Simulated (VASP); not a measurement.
# Magnetic order in a calculation of TbCo₂

TbCo₂, trigonal, space group R3̄m (No. 166). Collinear spins, PBEsol in VASP. Red arrows stand for moments up, blue ones for moments down; the arrows' direction in space is only a way to draw them. Other atoms are drawn small. Thin lines mark a cell that repeats in the calculation.

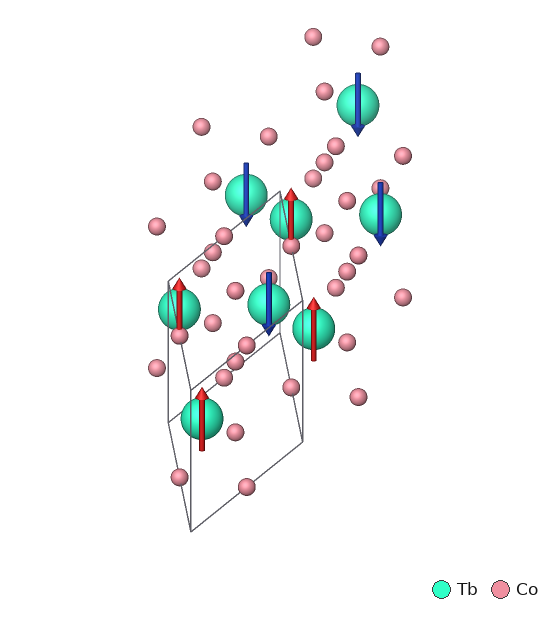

The Tb atoms carry 5.85 μB each, as VASP attributes them to the atoms. Counted once each, as many moments point up as down, so the order is antiferromagnetic; the picture shows some atoms more than once. Seen from any one Tb atom, all four Tb at 3.12 Å are antiparallel; all twelve Tb at 5.09 Å are parallel; all twelve Tb at 5.97 Å are antiparallel. One run doesn't tell whether another order has a lower energy.

Run time: 8.2 min on 2 MPI ranks of Intel Xeon Platinum 8259CL at 2.50GHz (Skylake/Cascade Lake), shared host (VASP, SCF, PBEsol, spin-polarised, TbCo2, 6 atoms, k-mesh 4×4×4, cutoff 410 eV).
